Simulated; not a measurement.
Single-point calculation, with input and output: LuNi4Au (part 1 of 2)

- system: LuNi4Au (6 atoms in the cell)
- method: DFT PBEsol, scalar-relativistic, plane waves, PAW, spin-polarised

The structure derives from a Materials Project entry. Figures and captions count atoms from 1; the log counts them from 0 in places.

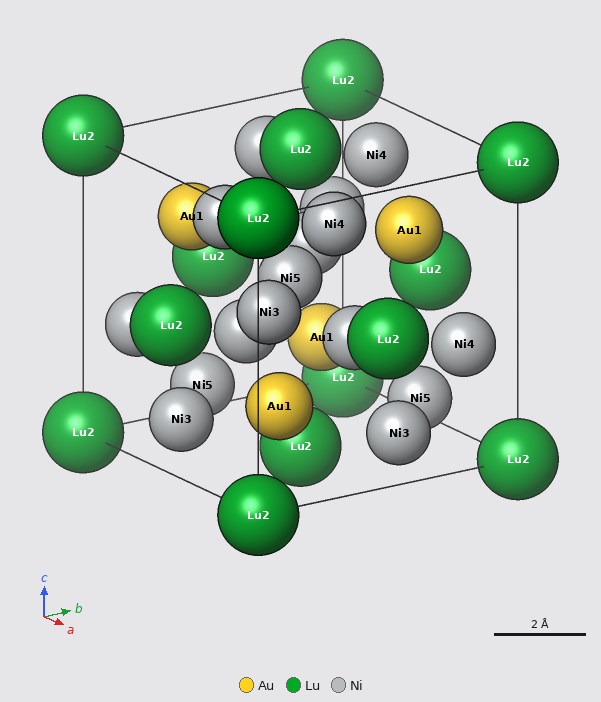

The structure as given in the input (spheres-only view of the cell 4 times as large as that of the calculation, set on its symmetry axes, seen at an oblique angle; atoms are numbered from 1 in the order of the input). An atom can appear more than once, as a periodic image.

**Summary**

```tsv
quantity	value
outcome	converged
space group (tolerance 0.01 Å)	F-43m (216)
electrons treated	116
free energy	−50840.8117 eV
Fermi energy	18.013 eV
gap on the k-point mesh	none (metallic)
net moment of the cell	0.98 μB
integrated absolute moment	1.14 μB
pressure	−8.46 GPa
largest force (length of the vector)	0.084 eV/Å
hardware	8 threads of Arm Neoverse V2, 24 GiB of memory available, shared host
wall time	3.7 s (CPU time 23 s)
peak memory	0.61 GiB
```

**Remarks**

The electronic state found may not be the lowest one. Spin–orbit coupling is left out, which matters for Au. The cell is under a tension of 8.5 GPa at this level, so it is not at its equilibrium volume.

**Input file**
```yaml
crystal:
  lattice:
    - [0.0, 3.47027006, 3.47027006]
    - [3.47027006, 0.0, 3.47027006]
    - [3.47027006, 3.47027006, 0.0]
  atoms:
    - { symbol: Au, position: [0.25, 0.25, 0.25] }
    - { symbol: Lu, position: [0.0, 0.0, 0.0] }
    - { symbol: Ni, position: [0.62472633, 0.12582101, 0.62472633], spin: 0.8 }
    - { symbol: Ni, position: [0.62472633, 0.62472633, 0.12582101], spin: 0.8 }
    - { symbol: Ni, position: [0.62472633, 0.62472633, 0.62472633], spin: 0.8 }
    - { symbol: Ni, position: [0.12582101, 0.62472633, 0.62472633], spin: 0.8 }
basis:
  ecutwfc: 420
kpoints:
  mp_grid: { grid: [4, 4, 4] }
hamiltonian:
  xc: pbesol
scf:
  occupations: { method: gaussian, width: 0.1 }
  lower_state_search: "off"
output:
  forces: true
  stress: true
  eigenvalues: true
  populations: true
magnetization:
  spin_polarized: true
```

Launch command:
```bash
dft run input.yaml --threads 8 --pin off --max-ram 14336MiB --backend cpu --events-out ev --progress --plain --runs-dir out
```

**Log**
```
Lu: projections on atomic orbitals take those of the free atom [Kr 4d10] 4f14 5s2 5p6 5d1 6s2, of charge +0.00 (hamiltonian.pseudopotentials.projection_atoms); the dataset's partial waves leave at most 5.1e-5 of an orbital's norm unspanned inside its sphere
Engine: dft, aarch64-unknown-linux-gnu
Pseudopotentials: kind: paw
Pseudopotential: Au, paw, valence charge 19, recommended cutoff 420 eV (normal), Au.paw
Pseudopotential: Lu, paw, valence charge 25, recommended cutoff 420 eV (normal), Lu.paw
Pseudopotential: Ni, paw, valence charge 18, recommended cutoff 420 eV (normal), Ni.paw
Functional definition: PBEsol
  exchange = pbesol_x
  correlation = pbesol_c
Crystal: 6 atoms, lattice volume = 83.583 Å³
Basis set: ecut = 420 eV, 1639 PW (Γ), exchange–correlation on 72×72×72 points (8 copies of the dense FFT grid, shifted against one another)
Bands: 72, of which v1, the nominal top of the filled ones, is band 58 counted from 1 (57 counted from 0)
Symmetry: 24 space group operations
Space group: F-43m (ITA 216), of the structure as read, at distance tolerance 4.4e-5 Å
Magnetic group: BNS 216.74 (UNI 1576), of the structure as read, at distance tolerance 4.4e-5 Å
k-points: 8 of 64 (time reversal used)
Non-local potential: Au, projectors of the file, l = 0: 3, l = 1: 2, l = 2: 2, l = 3: 1
Non-local potential: Lu, projectors of the file, l = 0: 3, l = 1: 2, l = 2: 2, l = 3: 3
Non-local potential: Ni, projectors of the file, l = 0: 3, l = 1: 2, l = 2: 3, l = 3: 1
PAW form: soft (Blöchl's): semilocal exchange-correlation on the pseudo side does not see the compensation charge
PAW frozen core: Au, regenerated for the run's functional, and the local potential with it (the file was generated under x = pbe(κ = 0.804, μ = 0.2195149727645171), c = pbe(β = 0.06672455060314922))
PAW frozen core: Lu, regenerated for the run's functional, and the local potential with it (the file was generated under x = pbe(κ = 0.804, μ = 0.2195149727645171), c = pbe(β = 0.06672455060314922))
PAW frozen core: Ni, regenerated for the run's functional, and the local potential with it (the file was generated under x = pbe(κ = 0.804, μ = 0.2195149727645171), c = pbe(β = 0.06672455060314922))
PAW one-centre angular grid: Au, 590 points (default); XC on 64 Gauss nodes
PAW one-centre angular grid: Lu, 590 points (default); XC on 64 Gauss nodes
PAW one-centre angular grid: Ni, 590 points (default); XC on 64 Gauss nodes
Initial density: superposition of atomic densities (chi_scale 0.1, normalization cell, long waves kept (reshape's long-wave potential 0.00 eV rms))
Starting moments: Σ|m| = 3.2 μB on 4 of 6 sites
Initial wavefunctions: pseudopotential atomic-orbital guess
Functional: x = pbesol(κ = 0.804, μ = 0.12345679012345678), c = pbesol(β = 0.046)
SCF iter   1: F=—  HF=-50875.411237 eV  |F-HF|=—  |Δ(HF+E_count)|=         —  Δρ=2.88e-1 (↑2.13e-1 ↓2.88e-1)  dr2=4.05e2  dr2_m=3.39e0  M=1.037 μB ∫|m|=1.071 μB  β_m=0.30  ethr=3.10e-3  ⟨swp⟩=5.9  Hψ=4601  notcnv=0  defer=3
preconditioner: auto → Kerker (q_TF=auto, 2.881 Å⁻¹)  [metal: Δε(μ)=0.011 eV  Ē_g=11.886 eV  σ=0.100 eV  W_gap=0.06  n_scr=26 (ndim 8)  ℏωp=34.9 eV  f_vac=0.000  D(μ)=13.09/eV (n_scr^D=180)]
spin=Collinear: Kerker preconditioning applied to the charge; magnetization (m = ρ↑ − ρ↓) channel mixes plain (no charge-response kernel on spin).
SCF iter   2: F=—  HF=-50844.576273 eV  |F-HF|=—  |Δ(HF+E_count)|=    3.08e1  Δρ=1.18e-1 (↑1.18e-1 ↓9.40e-2)  dr2=2.31e1  dr2_m=2.07e-1  M=1.401 μB ∫|m|=1.736 μB  β_m=0.30  ethr=3.10e-3  ⟨swp⟩=4.9  Hψ=3345  notcnv=0  defer=91
SCF iter   3: F=—  HF=-50841.746574 eV  |F-HF|=—  |Δ(HF+E_count)|=    2.83e0  Δρ=5.62e-2 (↑3.04e-2 ↓5.62e-2)  dr2=8.16e0  dr2_m=1.75e-1  M=1.410 μB ∫|m|=1.515 μB  β_m=0.30  ethr=3.10e-3  ⟨swp⟩=3.9  Hψ=2533  notcnv=0  defer=91
SCF iter   4: F=—  HF=-50841.088193 eV  |F-HF|=—  |Δ(HF+E_count)|=   6.58e-1  Δρ=2.30e-2 (↑1.65e-2 ↓2.30e-2)  dr2=1.76e0  dr2_m=8.55e-2  M=1.290 μB ∫|m|=1.513 μB  β_m=0.30  ethr=3.10e-3  ⟨swp⟩=2.8  Hψ=1830  notcnv=0  defer=99
SCF iter   5: F=—  HF=-50841.287007 eV  |F-HF|=—  |Δ(HF+E_count)|=   1.99e-1  Δρ=3.02e-2 (↑3.02e-2 ↓2.57e-2)  dr2=2.30e0  dr2_m=2.97e-2  M=1.313 μB ∫|m|=1.558 μB  β_m=1.00  ethr=1.51e-3  ⟨swp⟩=4.8  Hψ=2934  notcnv=0  defer=93
SCF iter   6: F=—  HF=-50840.824136 eV  |F-HF|=—  |Δ(HF+E_count)|=   4.63e-1  Δρ=9.34e-3 (↑9.34e-3 ↓6.05e-3)  dr2=1.33e-1  dr2_m=4.27e-3  M=1.228 μB ∫|m|=1.501 μB  β_m=0.30  ethr=1.51e-3  ⟨swp⟩=3.8  Hψ=2997  notcnv=0  defer=99
SCF iter   7: F=—  HF=-50840.806129 eV  |F-HF|=—  |Δ(HF+E_count)|=   1.80e-2  Δρ=5.20e-3 (↑5.20e-3 ↓3.90e-3)  dr2=2.23e-2  dr2_m=7.64e-3  M=1.176 μB ∫|m|=1.445 μB  β_m=0.30  ethr=1.15e-4  ⟨swp⟩=2.5  Hψ=2400  notcnv=0  defer=107
Mixer restart at iter 7: flushing history
spin-set hold released at iteration 7 (site moments contracting): the magnetisation degrees of freedom join the quasi-Newton model from the next iteration; the mixer history was flushed
SCF iter   8: F=—  HF=-50840.806283 eV  |F-HF|=—  |Δ(HF+E_count)|=   1.54e-4  Δρ=4.86e-3 (↑4.86e-3 ↓3.57e-3)  dr2=1.52e-2  dr2_m=8.36e-3  M=1.143 μB ∫|m|=1.405 μB  β_m=0.65  ethr=1.92e-5  ⟨swp⟩=2.4  Hψ=1680  notcnv=0  defer=107
SCF iter   9: F=—  HF=-50840.815059 eV  |F-HF|=—  |Δ(HF+E_count)|=   8.78e-3  Δρ=5.04e-3 (↑1.58e-3 ↓5.04e-3)  dr2=1.08e-2  dr2_m=6.91e-3  M=1.026 μB ∫|m|=1.249 μB  β_m=0.63  ethr=1.31e-5  ⟨swp⟩=3.0  Hψ=2268  notcnv=0  defer=107
SCF iter  10: F=—  HF=-50840.812140 eV  |F-HF|=—  |Δ(HF+E_count)|=   2.92e-3  Δρ=2.81e-3 (↑2.81e-3 ↓4.62e-4)  dr2=2.89e-3  dr2_m=1.88e-3  M=1.017 μB ∫|m|=1.216 μB  β_m=0.72  ethr=9.32e-6  ⟨swp⟩=3.0  Hψ=2284  notcnv=0  defer=104
SCF iter  11: F=—  HF=-50840.814841 eV  |F-HF|=—  |Δ(HF+E_count)|=   2.70e-3  Δρ=4.17e-3 (↑1.56e-3 ↓4.17e-3)  dr2=1.84e-2  dr2_m=1.42e-3  M=0.978 μB ∫|m|=1.161 μB  β_m=0.52  ethr=2.50e-6  ⟨swp⟩=3.0  Hψ=2478  notcnv=0  defer=104  recentre
SCF iter  12: F=—  HF=-50840.811735 eV  |F-HF|=—  |Δ(HF+E_count)|=   3.11e-3  Δρ=9.27e-4 (↑9.27e-4 ↓2.98e-4)  dr2=7.55e-4  dr2_m=1.12e-4  M=0.991 μB ∫|m|=1.165 μB  β_m=0.74  ethr=2.50e-6  ⟨swp⟩=3.0  Hψ=2057  notcnv=0  defer=104
SCF iter  13: F=—  HF=-50840.811773 eV  |F-HF|=—  |Δ(HF+E_count)|=   3.76e-5  Δρ=5.58e-4 (↑4.95e-4 ↓5.58e-4)  dr2=6.36e-4  dr2_m=1.77e-6  M=0.983 μB ∫|m|=1.145 μB  β_m=0.75  ethr=6.51e-7  ⟨swp⟩=2.3  Hψ=1943  notcnv=0  defer=102
SCF iter  14: F=—  HF=-50840.811718 eV  |F-HF|=—  |Δ(HF+E_count)|=   5.50e-5  Δρ=1.09e-4 (↑1.09e-4 ↓8.20e-5)  dr2=2.07e-5  dr2_m=3.79e-7  M=0.979 μB ∫|m|=1.139 μB  β_m=0.86  ethr=5.48e-7  ⟨swp⟩=1.8  Hψ=1409  notcnv=0  defer=102
SCF iter  15: F=—  HF=-50840.811706 eV  |F-HF|=—  |Δ(HF+E_count)|=   1.19e-5  Δρ=8.39e-5 (↑8.39e-5 ↓8.15e-5)  dr2=1.49e-5  dr2_m=5.64e-8  M=0.977 μB ∫|m|=1.137 μB  β_m=0.93  ethr=1.78e-8  ⟨swp⟩=2.8  Hψ=2010  notcnv=0  defer=102
SCF iter  16: F=—  HF=-50840.811704 eV  |F-HF|=—  |Δ(HF+E_count)|=   1.95e-6  Δρ=4.09e-6 (↑3.79e-6 ↓4.09e-6)  dr2=1.22e-8  dr2_m=6.83e-9  M=0.978 μB ∫|m|=1.138 μB  β_m=0.89  ethr=1.29e-8  ⟨swp⟩=2.1  Hψ=1542  notcnv=0  defer=102
iter 17 did not close the SCF: its close was put off for a magnetic moment that had not settled (scf_convergence_deferred on its scf_iter line)
SCF iter  17: F=-50840.811704 eV  HF=-50840.811704 eV  |F-HF|=7.20e-8  |Δ(HF+E_count)|=   1.14e-8  Δρ=7.80e-6 (↑7.80e-6 ↓4.19e-6)  dr2=7.64e-8  dr2_m=2.93e-9  M=0.978 μB ∫|m|=1.138 μB  β_m=0.94  ethr=1.05e-11  ⟨swp⟩=14.5  Hψ=7201  notcnv=0
SCF iter  18: F=-50840.811704 eV  HF=-50840.811704 eV  |F-HF|=3.06e-10  |Δ(HF+E_count)|=   4.40e-9  Δρ=2.02e-6 (↑2.02e-6 ↓1.39e-6)  dr2=1.29e-9  dr2_m=1.73e-9  M=0.978 μB ∫|m|=1.138 μB  ethr=1.05e-11  ⟨swp⟩=2.9  Hψ=4423  notcnv=0
SCF 1 converged in 18 iterations: F = -50840.811704 eV  dr2 = 1.29e-9
  greatest PAW one-centre occupation: 1.001 electrons in one spin orbital (limit 2), on the Au atom at site 0 (counted from 0), in its partial waves of l = 0
```

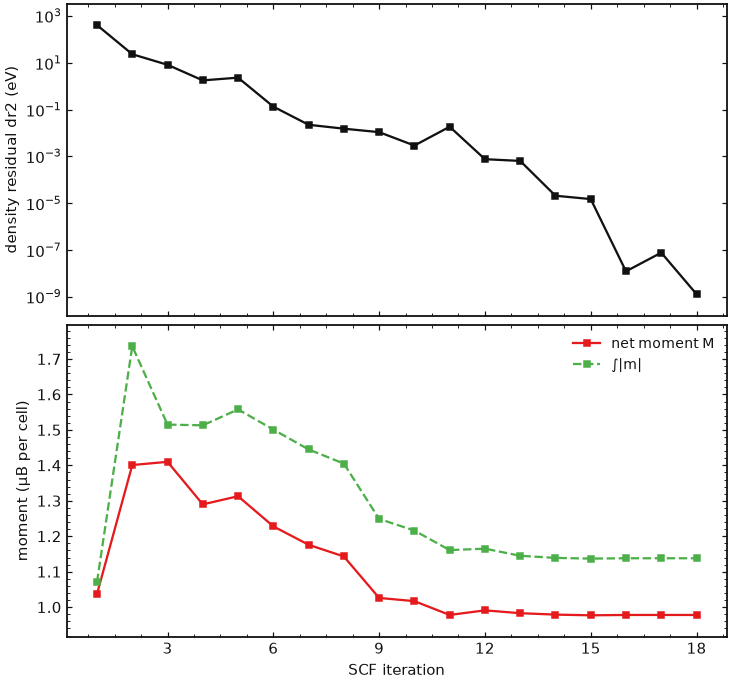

Convergence of the self-consistent field: density residual dr2 and magnetic moment against the SCF iteration. The residual falls unevenly and jumps up by a factor of two or more 2 times on the way down. The net moment starts and ends at 1.0 μB per cell.

```
SCF converged after 18 iterations
Magnetization: 0.9783 μB (58.4892 up, 57.5108 down)
Absolute magnetization: 1.1398 μB (∫|ρ↑−ρ↓|, with the PAW one-centre terms)
Spin contamination: 0.0106 ħ² per cell (⟨S²⟩ above its minimum at these occupations)
Per-site moments (μB) at R_I (Å): [(0.011312611707037437, 1.1866903354859129), (-0.019814222668134433, 1.1871628093525441), (0.26099793752926953, 1.0099976401647734), (0.2609979375292702, 1.0099976401647734), (0.2609979375292702, 1.0099976401647734), (0.2609979375292705, 1.0099976401647734)]
Free energy (F): -50840.811704 eV
Harris-Foulkes:  -50840.811704 eV  (|F-HF|=3.06e-10)
Internal energy: -50840.775200 eV  (E = F + TS)
E sigma→0 (E₀):  -50840.793452 eV
Entropy (-TS):   -0.036504 eV (-6.084 meV/atom)
Fermi energy:    18.012758 eV
```
